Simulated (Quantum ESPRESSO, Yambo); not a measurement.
# MgF2 (Sellaite): G0W0 in Yambo against the bands

Wanted: the cheapest bands that holds the gap of MgF2 (Sellaite).

Main program and level: Yambo 5.3.0; PBE and many-body steps on it, plane waves.

## Step 1: Set-up

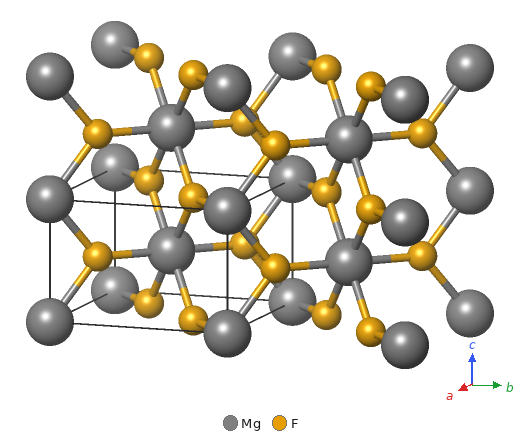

Start, viewed slightly off an axis; magnesium grey, fluorine orange. 1×2×2 cells are drawn. Some periodic images of atoms are drawn too.

Structure file:

```xyz
6
Lattice="4.6250 0.0000 0.0000 0.0000 4.6250 0.0000 0.0000 0.0000 3.0520" Properties=species:S:1:pos:R:3 pbc="T T T"
Mg    0.0000    0.0000    0.0000
Mg    2.3125    2.3125    1.5260
F     1.4014    1.4014    0.0000
F     0.9111    3.7139    1.5260
F     3.2236    3.2236    0.0000
F     3.7139    0.9111    1.5260
```

The cell and positions come from the Crystallography Open Database and are kept as given unless a step says otherwise.

## Step 2: 39 bands

This step: Yambo 5.3.0; G0W0 on PBE, plane waves, norm-conserving pseudopotentials.

G0W0 replaces the xc potential by the self-energy, built once from these orbitals. Only a window of levels is corrected, while the sums run over the empty bands that the input names.

gw1.in reads:

```
HF_and_locXC
gw0
dyson
ppa
em1d
rim_cut
RandQpts= 1000000
RandGvec= 1 RL
EXXRLvcs= 76 Ry
VXCRLvcs= 304 Ry
Chimod= "HARTREE"
% BndsRnXp
 1 | 39 |
%
NGsBlkXp= 9 Ry
% LongDrXp
 1 | 1 | 1 |
%
% GbndRnge
 1 | 39 |
%
DysSolver= "n"
ExtendOut
PPAPntXp= 27.21138 eV
% QPkrange
 1 | 1 | 23 | 26 |
%
```

Started as:

```
OMP_NUM_THREADS=2 mpirun -n 4 yambo -F gw1.in -J gw1 -C gw1 > gw1.log
```

Output:

```text
 Yambo, version 5.3.0

 [02] CORE Variables Setup
 =========================

  [... cell, symmetries and grids as in the set-up ...]

  [02.05] Energies & Occupations
  ==============================

  [X] === General ===
  [X] Electronic Temperature                        :  0.000000  0.000000 [eV K]
  [X] Bosonic    Temperature                        :  0.000000  0.000000 [eV K]
  [X] Finite Temperature mode                       : no
  [X] El. density                                   :  0.73525E+24 [cm-3]
  [X] Fermi Level                                   :  2.412679 [eV]

  [X] === Gaps and Widths ===
  [X] Conduction Band Min                           :  7.151456 [eV]
  [X] Valence Band Max                              :  0.000000 [eV]
  [X] Filled Bands                                  :  24
  [X] Empty Bands                                   :   25  296
  [X] Direct Gap                                    :  7.151456 [eV]
  [X] Direct Gap localized at k                     :  1
  [X] Indirect Gap                                  :  7.151456 [eV]
  [X] Indirect Gap between kpts                     :  1  1
  [X] Last valence band width                       :  0.845482 [eV]
  [X] 1st conduction band width                     :  6.210615 [eV]

 [03] Transferred momenta grid and indexing
 ==========================================

 IBZ Q-points                                      :  21
 BZ  Q-points                                      :   64

 K/Q-points units:
 rlu = crystal or reduced units; cc = cartesian coordinates; iku = interal k-units

 Q [ 1]         [rlu]:  0.000000  0.000000  0.000000
 Q [ 2]         [rlu]:  0.000000  0.000000  0.250000
 Q [ 3]         [rlu]:  0.000000  0.000000 -0.500000
 Q [ 4]         [rlu]:  0.000000  0.250000  0.000000
 Q [ 5]         [rlu]:  0.000000  0.250000  0.250000
 Q [ 6]         [rlu]:  0.000000  0.250000 -0.500000
 Q [ 7]         [rlu]:  0.000000 -0.500000  0.000000
 Q [ 8]         [rlu]:  0.000000 -0.500000  0.250000
 Q [ 9]         [rlu]:  0.000000 -0.500000 -0.500000
 Q [10]         [rlu]:  0.250000  0.250000  0.000000
     [... 9 further rows ...]
 Q [20]         [rlu]: -0.250000  0.250000 -0.250000
 Q [21]         [rlu]: -0.250000  0.250000  0.500000

 [04] Coloumb potential Random Integration (RIM)
 ===============================================

  [04.01] RIM initialization
  ==========================

  * Diagonal components only detected *

  8 x (sBL volume)        :  0.070379 [a.u.]
  sBZ random points       :  1000000
  Points outside the sBZ  :   7992674
  RL volume               :  0.563034 [a.u.]
  Integrated volume       :  0.563551 [a.u.]

  [04.02] RIM integrals
  =====================

  Gamma point sphere radius             :  0.074891 [a.u.]
  Points outside the sphere             :   799783
  [Int_sBZ(q=0) 1/q^2]*(Vol_sBZ)^(-1/3) =:  7.529500
                                 should be <:  7.795600

  Summary of Coulomb integrals for non-metallic bands |Q|[au] RIM/Bare

  Q [1] 0.100000E-4 0.965865 * Q [4] 0.179725 0.947720
  Q [19] 0.254170 0.992136 * Q [10] 0.254170 0.991286
  Q [2] 0.272356 1.183800 * Q [5] 0.326311 1.093617
  Q [7] 0.359451 0.991474 * Q [11] 0.372532 1.055043
  Q [20] 0.372532 1.055038 * Q [13] 0.401878 0.995020
  Q [8] 0.450979 1.022924 * Q [14] 0.485473 1.016991
  Q [16] 0.508340 0.998172 * Q [3] 0.544711 1.045632
  Q [6] 0.573595 1.037236 * Q [17] 0.576704 1.008570
  Q [12] 0.601093 1.030719 * Q [21] 0.601093 1.031385
  Q [9] 0.652622 1.022178 * Q [15] 0.676917 1.019030
  Q [18] 0.745064 1.013318

 [WARNING] [Xp] User bands 1-39 break level degeneracy

 [05] Dipoles
 ============

  [05.01] Setup: observables and procedures
  =========================================

  [WARNING] [x,Vnl] slows the Dipoles computation. To neglect it rename the ns.kb_pp file

 [06] Dynamic Dielectric Matrix (PPA)
 ====================================

 [WR./gw1//ndb.pp]---------------------------------------------------------------
  Brillouin Zone Q/K grids (IBZ/BZ)                :   21   64   21   64
  RL vectors                                       :   6217 [WF]
  Coulomb cutoff potential                         : none
  Electronic Temperature                           :  0.000000 [K]
  Bosonic    Temperature                           :  0.000000 [K]
  PPA    diel. fun.  energies                      : Perdew, Burke & Ernzerhof(X)+Perdew, Burke & Ernzerhof(C)
  wavefunctions                                    : Perdew, Burke & Ernzerhof(X)+Perdew, Burke & Ernzerhof(C)
  Global Gauge                                     : length
  X matrix size                                    :  201
  X band range                                     :    1   39
  X e/h energy range                               : -1.000000 -1.000000 [eV]
  X Time ordering                                  : R
  X Hxc Kernel                                     : HARTREE
  X Drude frequency                                :  0.000000  0.000000
  X poles                                          :  100.0000 [o/o]
  RL vectors in the sum                            :   6217
  [r,Vnl] included                                 : yes
  Field direction                                  :  0.577350E-5  0.577350E-5  0.577350E-5
  BZ energy Double Grid                            : no
  BZ energy DbGd points                            : 0
  BZ Q point size factor                           : -1.000000
  X Optical Averaged directions                    : none

 [07] Local Exchange-Correlation + Non-Local Fock
 ================================================

 [VXC] Plane waves :   39381
 [EXS] Plane waves :   4937

 QP @ state[ 1 ] K range:  1  1
 QP @ state[ 1 ] b range:  23  26

 [xc] Functional : Perdew, Burke & Ernzerhof(X)+Perdew, Burke & Ernzerhof(C)
 [xc] LIBXC used to calculate xc functional
  PP Number of Atomic Species                      :  2
  NLCC RL compoments                               :   39381
  PP Number of Atomic Species                      :  2
  NLCC RL compoments                               :   39381

 [xc] E_xc :  -34.71706 [Ha]
      E_xc :  -69.43411 [Ry]

  Local XC kind (lXC) : Perdew, Burke & Ernzerhof(X)+Perdew, Burke & Ernzerhof(C)
  Non-Local XC kind (nlXC) : Hartree-Fock

  Corrections @ K [1] :  [eV]
 <23|nlXC|23> = -30.85451  0.55936E-17 <23|lXC|23> = -23.17976  0.47204E-16
 <24|nlXC|24> = -31.03066 -0.49481E-17 <24|lXC|24> = -23.22993  0.000000
 <25|nlXC|25> = -6.598236 -0.11400E-17 <25|lXC|25> = -11.04286 -0.37763E-15
 <26|nlXC|26> = -5.042691  0.99285E-19 <26|lXC|26> = -10.20882  0.18882E-15

 [08] Dyson equation: Newton solver
 ==================================

  [08.01] G0W0 (W PPA)
  ====================

  [  GW  ] Bands range     :    1   39
  [GW/PPA] G damping       :  0.100000 [eV]

  QP @ state[ 1 ] K range:  1  1
  QP @ state[ 1 ] b range:  23  26

   Sc/G bands                                       :    1   39
   Sc/G damping                                     :  0.100000 ev
   Sc bands terminator                              : no
   Sx RL components                                 :   4937

   QP @ state[ 1 ] K range                          :  1  1
   QP @ state[ 1 ] b range                          :  23  26
   GF energies kind                                 : Perdew, Burke & Ernzerhof(X)+Perdew, Burke & Ernzerhof(C)
   GF WF`s kind                                     : Perdew, Burke & Ernzerhof(X)+Perdew, Burke & Ernzerhof(C)
   Xs energies kind                                 : Perdew, Burke & Ernzerhof(X)+Perdew, Burke & Ernzerhof(C)
   Xs WF`s kind                                     : Perdew, Burke & Ernzerhof(X)+Perdew, Burke & Ernzerhof(C)

 [11] Game Over & Game summary
```

Elapsed: 23 s, on 4 MPI ranks of Arm Neoverse V2, shared host; peak memory 2.8 GiB.

This step gave:

- G0W0 gap on the points computed: 11.96 eV
- starting gap on the mesh: 7.151 eV
- k of the valence top: 0, 0, 0
- k of the conduction bottom: 0, 0, 0
- least direct G0W0 gap on the computed points: 11.96 eV
- Z at the valence top: 0.8239
- Z at the conduction bottom: 0.9051

The gap on the mesh goes from 7.15 eV to 11.96 eV, a correction of +4.80 eV.

## Step 3: 58 bands

gw2.in reads:

```
HF_and_locXC
gw0
dyson
ppa
em1d
rim_cut
RandQpts= 1000000
RandGvec= 1 RL
EXXRLvcs= 76 Ry
VXCRLvcs= 304 Ry
Chimod= "HARTREE"
% BndsRnXp
 1 | 58 |
%
NGsBlkXp= 9 Ry
% LongDrXp
 1 | 1 | 1 |
%
% GbndRnge
 1 | 58 |
%
DysSolver= "n"
ExtendOut
PPAPntXp= 27.21138 eV
% QPkrange
 1 | 1 | 23 | 26 |
%
```

Started as:

```
OMP_NUM_THREADS=2 mpirun -n 4 yambo -F gw2.in -J gw2 -C gw2 > gw2.log
```

Output:

```text
 Yambo, version 5.3.0

 [02] CORE Variables Setup
 =========================

  [... cell, symmetries and grids as in the set-up ...]

  [02.05] Energies & Occupations
  ==============================

  [X] === General ===
  [X] Electronic Temperature                        :  0.000000  0.000000 [eV K]
  [X] Bosonic    Temperature                        :  0.000000  0.000000 [eV K]
  [X] Finite Temperature mode                       : no
  [X] El. density                                   :  0.73525E+24 [cm-3]
  [X] Fermi Level                                   :  2.412679 [eV]

  [X] === Gaps and Widths ===
  [X] Conduction Band Min                           :  7.151456 [eV]
  [X] Valence Band Max                              :  0.000000 [eV]
  [X] Filled Bands                                  :  24
  [X] Empty Bands                                   :   25  296
  [X] Direct Gap                                    :  7.151456 [eV]
  [X] Direct Gap localized at k                     :  1
  [X] Indirect Gap                                  :  7.151456 [eV]
  [X] Indirect Gap between kpts                     :  1  1
  [X] Last valence band width                       :  0.845482 [eV]
  [X] 1st conduction band width                     :  6.210615 [eV]

 [03] Transferred momenta grid and indexing
 ==========================================

 IBZ Q-points                                      :  21
 BZ  Q-points                                      :   64

 K/Q-points units:
 rlu = crystal or reduced units; cc = cartesian coordinates; iku = interal k-units

 Q [ 1]         [rlu]:  0.000000  0.000000  0.000000
 Q [ 2]         [rlu]:  0.000000  0.000000  0.250000
 Q [ 3]         [rlu]:  0.000000  0.000000 -0.500000
[...]
================================================

 [VXC] Plane waves :   39381
 [EXS] Plane waves :   4937

 QP @ state[ 1 ] K range:  1  1
 QP @ state[ 1 ] b range:  23  26

 [xc] Functional : Perdew, Burke & Ernzerhof(X)+Perdew, Burke & Ernzerhof(C)
 [xc] LIBXC used to calculate xc functional
  PP Number of Atomic Species                      :  2
  NLCC RL compoments                               :   39381
  PP Number of Atomic Species                      :  2
  NLCC RL compoments                               :   39381

 [xc] E_xc :  -34.71706 [Ha]
      E_xc :  -69.43411 [Ry]

  Local XC kind (lXC) : Perdew, Burke & Ernzerhof(X)+Perdew, Burke & Ernzerhof(C)
  Non-Local XC kind (nlXC) : Hartree-Fock

  Corrections @ K [1] :  [eV]
 <23|nlXC|23> = -30.85451  0.55936E-17 <23|lXC|23> = -23.17976  0.47204E-16
 <24|nlXC|24> = -31.03066 -0.49481E-17 <24|lXC|24> = -23.22993  0.000000
 <25|nlXC|25> = -6.598236 -0.11400E-17 <25|lXC|25> = -11.04286 -0.37763E-15
 <26|nlXC|26> = -5.042691  0.99285E-19 <26|lXC|26> = -10.20882  0.18882E-15

 [08] Dyson equation: Newton solver
 ==================================

  [08.01] G0W0 (W PPA)
  ====================

  [  GW  ] Bands range     :    1   58
  [GW/PPA] G damping       :  0.100000 [eV]

  QP @ state[ 1 ] K range:  1  1
  QP @ state[ 1 ] b range:  23  26

   Sc/G bands                                       :    1   58
   Sc/G damping                                     :  0.100000 ev
   Sc bands terminator                              : no
   Sx RL components                                 :   4937

   QP @ state[ 1 ] K range                          :  1  1
   QP @ state[ 1 ] b range                          :  23  26
   GF energies kind                                 : Perdew, Burke & Ernzerhof(X)+Perdew, Burke & Ernzerhof(C)
   GF WF`s kind                                     : Perdew, Burke & Ernzerhof(X)+Perdew, Burke & Ernzerhof(C)
   Xs energies kind                                 : Perdew, Burke & Ernzerhof(X)+Perdew, Burke & Ernzerhof(C)
   Xs WF`s kind                                     : Perdew, Burke & Ernzerhof(X)+Perdew, Burke & Ernzerhof(C)

 [11] Game Over & Game summary
```

Run time: 42 s. Hardware: 4 MPI ranks; peak memory 2.8 GiB.

This step gave:

```
G0W0 gap on the points computed              : 11.37 eV
starting gap on the mesh                     : 7.151 eV
k of the valence top                         : 0, 0, 0
k of the conduction bottom                   : 0, 0, 0
least direct G0W0 gap on the computed points : 11.37 eV
Z at the valence top                         : 0.8306
Z at the conduction bottom                   : 0.9012
```

Against the run before, the gap moves by −0.587 eV.

## Step 4: 92 bands

gw3.in reads:

```
HF_and_locXC
gw0
dyson
ppa
em1d
rim_cut
RandQpts= 1000000
RandGvec= 1 RL
EXXRLvcs= 76 Ry
VXCRLvcs= 304 Ry
Chimod= "HARTREE"
% BndsRnXp
 1 | 92 |
%
NGsBlkXp= 9 Ry
% LongDrXp
 1 | 1 | 1 |
%
% GbndRnge
 1 | 92 |
%
DysSolver= "n"
ExtendOut
PPAPntXp= 27.21138 eV
% QPkrange
 1 | 1 | 23 | 26 |
%
```

Started as:

```
OMP_NUM_THREADS=2 mpirun -n 4 yambo -F gw3.in -J gw3 -C gw3 > gw3.log
```

Output:

```text
 Yambo, version 5.3.0

 [02] CORE Variables Setup
 =========================

  [... cell, symmetries and grids as in the set-up ...]

  [02.05] Energies & Occupations
  ==============================

  [X] === General ===
  [X] Electronic Temperature                        :  0.000000  0.000000 [eV K]
  [X] Bosonic    Temperature                        :  0.000000  0.000000 [eV K]
  [X] Finite Temperature mode                       : no
  [X] El. density                                   :  0.73525E+24 [cm-3]
[...]
Sx RL components                                 :   4937

   QP @ state[ 1 ] K range                          :  1  1
   QP @ state[ 1 ] b range                          :  23  26
   GF energies kind                                 : Perdew, Burke & Ernzerhof(X)+Perdew, Burke & Ernzerhof(C)
   GF WF`s kind                                     : Perdew, Burke & Ernzerhof(X)+Perdew, Burke & Ernzerhof(C)
   Xs energies kind                                 : Perdew, Burke & Ernzerhof(X)+Perdew, Burke & Ernzerhof(C)
   Xs WF`s kind                                     : Perdew, Burke & Ernzerhof(X)+Perdew, Burke & Ernzerhof(C)

 [11] Game Over & Game summary
```

The job ended after 78 s (4 MPI ranks; peak memory 2.8 GiB; 9.5 min of CPU time).

This step gave:

* G0W0 gap on the points computed: 11.16 eV
* starting gap on the mesh: 7.151 eV
* k of the valence top: 0, 0, 0
* k of the conduction bottom: 0, 0, 0
* least direct G0W0 gap on the computed points: 11.16 eV

Against the run before, the gap moves by −0.204 eV.

[end of part 1 of 2]

[Paths, hosts, dates, memory and timing lines, banners, echoed tables and standing remarks are left out of the program output.]

[Logs are printed without paths, hosts, clocks, repeated set-up lines and the standing remarks that a program may print on its own settings, such as how far it seeks lower states.]

[Runs of the session that timed out or met a known fault of the program may be left out.]

[Hosts, paths, dates, database ids (printed as entryN), source tags and the programs' standing remarks are cut or masked in the printed files.]

[This study's Quantum ESPRESSO runs used version 7.5.]
